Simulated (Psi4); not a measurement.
**HBS (hydrogen boron sulfide): B3LYP/def2-TZVPPD**

Aim: the energy change on altering one bond length of HBS (hydrogen boron sulfide) at B3LYP/def2-TZVPPD, from 2 runs. 

The calculation is run with Psi4 1.11.

**Measured values to compare with.**

From NIST CCCBDB, for the gas: dipole moment 1.3 D.

The runs below are set against these values where they give the same quantity.

## (1) The structure to begin with

HBS: 3 atoms, total charge 0, spin state singlet. SMILES: `B=S`. The coordinates come from a PBE0-D4/def2-TZVP relaxation.

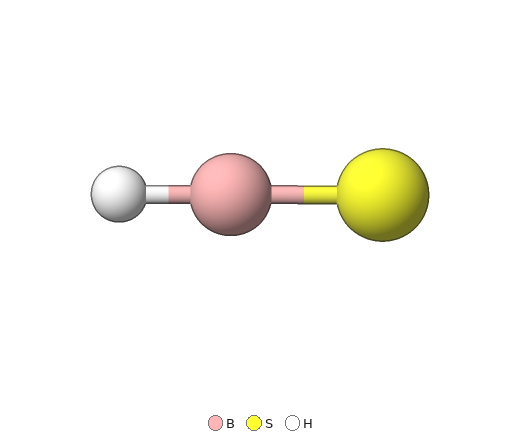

Viewed from a chosen angle; boron pink, sulfur yellow, hydrogen white.

## (2) The energy at B3LYP/def2-TZVPPD

Contents of job.py:

```python
import psi4

psi4.set_memory('2200 MB')
psi4.set_num_threads(1)
psi4.set_output_file('run.log', False)

m = psi4.geometry("""
0 1
B     -0.038660    -0.014560     0.134750
S      0.399170     0.147640    -1.393290
H     -0.360510    -0.133080     1.258530
units angstrom
symmetry c1
""")

options = {'basis': 'def2-TZVPPD', 'reference': 'rks', 'puream': True, 'e_convergence': 1e-09, 'd_convergence': 1e-08, 'scf_type': 'pk', 'dft_radial_points': 99, 'dft_spherical_points': 590}
psi4.set_options(options)

energy_value = psi4.energy("b3lyp", molecule=m)
print(f'b3lyp energy: {energy_value:.10f} Eh')
for k, v in sorted(psi4.core.scalar_variables().items()):
    print(f'{k:45s} {v:18.10f}')
```

Launch:

```
python job.py
```

run.log:

```text
[...]
  Running in c1 symmetry.
[...]
  Nuclear repulsion =   31.801084826958359
[...]
  Multiplicity = 1
[...]
  Nalpha       = 11
  Nbeta        = 11
[...]
    Number of basis functions: 105
[...]
   @RKS iter   1:  -423.58216790101937   -3.32790e-01   4.89060e-03 ADIIS/DIIS
[...]
   @RKS iter  10:  -423.69455922521576   -1.53477e-12   1.48086e-09 DIIS
[...]
    Orbital Energies [Eh]
    ---------------------
    Doubly Occupied:
       1A    -88.855344     2A     -7.935174     3A     -6.807303
       4A     -5.894175     5A     -5.894083     6A     -5.894083
       7A     -0.733807     8A     -0.486581     9A     -0.386680
      10A     -0.304203    11A     -0.304203
[...]
  @RKS Final Energy:  -423.69455922521576
   => Energetics <=
    Nuclear Repulsion Energy =             31.8010848269583590
    One-Electron Energy =                -646.7067266883867660
    Two-Electron Energy =                 215.4761271515176588
    DFT Exchange-Correlation Energy =     -24.2650445153049397
    Empirical Dispersion Energy =           0.0000000000000000
    VV10 Nonlocal Energy =                  0.0000000000000000
    Total Energy =                       -423.6945592252157553
[...]
 Multipole Moments:
 ------------------------------------------------------------------------------------
     Multipole            Electronic (a.u.)      Nuclear  (a.u.)        Total (a.u.)
 ------------------------------------------------------------------------------------
 L = 1.  Multiply by 2.5417464519 to convert [e a0] to [Debye]
 Dipole X            :          0.5200043           -1.0652455           -0.5452412
 Dipole Y            :          0.0532736           -0.1098397           -0.0565661
 Dipole Z            :         -0.0000000            0.0000000           -0.0000000
 Magnitude           :                                                    0.5481676
[...]
```

On the terminal:

```text
b3lyp energy: -423.6945592252 Eh
CURRENT ENERGY                                   -423.6945592252
CURRENT REFERENCE ENERGY                         -423.6945592252
DD SOLVATION ENERGY                                 0.0000000000
DFT FUNCTIONAL TOTAL ENERGY                      -423.6945592252
DFT TOTAL ENERGY                                 -423.6945592252
DFT VV10 ENERGY                                     0.0000000000
DFT XC ENERGY                                     -24.2650445153
GRID ELECTRONS ALPHA                               10.9999999772
GRID ELECTRONS BETA                                10.9999999772
GRID ELECTRONS TOTAL                               21.9999999544
NUCLEAR REPULSION ENERGY                           31.8010848270
ONE-ELECTRON ENERGY                              -646.7067266884
PCM POLARIZATION ENERGY                             0.0000000000
PE ENERGY                                           0.0000000000
SCF ITERATION ENERGY                             -423.6945592252
SCF ITERATIONS                                     10.0000000000
SCF TOTAL ENERGY                                 -423.6945592252
TWO-ELECTRON ENERGY                               215.4761271515
XC GRID RADIAL POINTS                              99.0000000000
XC GRID SPHERICAL POINTS                          590.0000000000
XC GRID TOTAL POINTS                           170924.0000000000
```

Wall time 6.6 s (1 thread of Intel Xeon 6975P-C (Granite Rapids), shared host); peak memory 0.9 GiB.

## (3) The distorted shape at the same level

Contents of bhs.inp:

```
memory 2200 MB

molecule system {
  0 1
  B      0.009618     0.003218    -0.033820
  S      0.447448     0.165418    -1.561860
  H     -0.360510    -0.133080     1.258530
  symmetry c1
  no_reorient
  no_com
}

set {
  reference            rks
  puream               true
  e_convergence        1e-09
  d_convergence        1e-08
  scf_type             pk
  dft_radial_points    99
  dft_spherical_points 590
}

E, wfn = energy('b3lyp/def2-TZVPPD', return_wfn=True)
oeprop(wfn, 'QUADRUPOLE', 'MAYER_INDICES', 'MULLIKEN_CHARGES')
print_variables()
```

Launch:

```
psi4 -n 1 bhs.inp bhs.out
```

bhs.out:

```text
[...]
  Running in c1 symmetry.
[...]
  Nuclear repulsion =   31.324854810120016
[...]
  Multiplicity = 1
[...]
  Nalpha       = 11
  Nbeta        = 11
[...]
    Number of basis functions: 105
[...]
   @RKS iter   1:  -423.57662572422726   -3.43858e-01   4.83359e-03 ADIIS/DIIS
[...]
   @RKS iter  10:  -423.68223416932420   -9.66338e-13   1.92089e-09 DIIS
[...]
    Orbital Energies [Eh]
    ---------------------
    Doubly Occupied:
       1A    -88.857413     2A     -7.937212     3A     -6.822411
       4A     -5.896326     5A     -5.896061     6A     -5.896061
       7A     -0.736072     8A     -0.460798     9A     -0.382295
      10A     -0.305809    11A     -0.305809
[...]
  @RKS Final Energy:  -423.68223416932420
   => Energetics <=
    Nuclear Repulsion Energy =             31.3248548101200157
    One-Electron Energy =                -645.7552006831315339
    Two-Electron Energy =                 214.9752670799060752
    DFT Exchange-Correlation Energy =     -24.2271553762187750
    Empirical Dispersion Energy =           0.0000000000000000
    VV10 Nonlocal Energy =                  0.0000000000000000
    Total Energy =                       -423.6822341693242606
[...]
 Multipole Moments:
 ------------------------------------------------------------------------------------
     Multipole            Electronic (a.u.)      Nuclear  (a.u.)        Total (a.u.)
 ------------------------------------------------------------------------------------
 L = 1.  Multiply by 2.5417464519 to convert [e a0] to [Debye]
 Dipole X            :        -13.0805476           12.9384786           -0.1420690
 Dipole Y            :         -4.8330322            4.7804364           -0.0525958
 Dipole Z            :         45.6609288          -45.1650780            0.4958508
 Magnitude           :                                                    0.5184766
 L = 2.  Multiply by 1.3450342976 to convert [e a0^2] to [Debye ang]
 Quadrupole XX       :        -26.7739505           11.9051638          -14.8687867
 Quadrupole XY       :         -4.3900470            4.4009327            0.0108857
[...]
  Mulliken Charges: (a.u.)
   Center  Symbol    Alpha    Beta     Spin     Total
       1     B     2.37291  2.37291  0.00000  0.25419
       2     S     8.13318  8.13318  0.00000 -0.26635
       3     H     0.49392  0.49392  0.00000  0.01216
   Total alpha = 11.00000, Total beta = 11.00000, Total charge = -0.00000
  Mayer Bond Indices:
[...]
```

Run time: 6.6 s. Hardware: 1 thread of Intel Xeon 6975P-C (Granite Rapids), shared host; peak memory 0.9 GiB.

## (4) Results

Level: B3LYP/def2-TZVPPD.

| quantity | value |
| --- | --- |
| first shape: total energy | -423.69456 Eh |
| first shape: dipole moment | 1.39 D |
| first shape: HOMO energy | -8.28 eV |
| first shape: LUMO energy | -1.46 eV |
| first shape: HOMO–LUMO gap | 6.82 eV |
| distorted shape: total energy | -423.68223 Eh |
| distorted shape: dipole moment | 1.32 D |
| distorted shape: HOMO energy | -8.32 eV |
| distorted shape: LUMO energy | -1.47 eV |
| distorted shape: HOMO–LUMO gap | 6.85 eV |
| energy change with the B1–H3 bond stretched from 1.175 to 1.351 Å | 0.335 eV |

In words: With the B1–H3 bond stretched from 1.175 to 1.351 Å the energy rises by 0.34 eV (32.4 kJ/mol). The first shape isn't relaxed at this level, so the change isn't measured from a minimum. The measured dipole moment is 1.30 D (NIST CCCBDB); the computed value is 0.09 D (7 %) too high. Mulliken charges (distorted shape) run from -0.27 on S2 to +0.25 on B1; in a basis this large or diffuse they mean little.
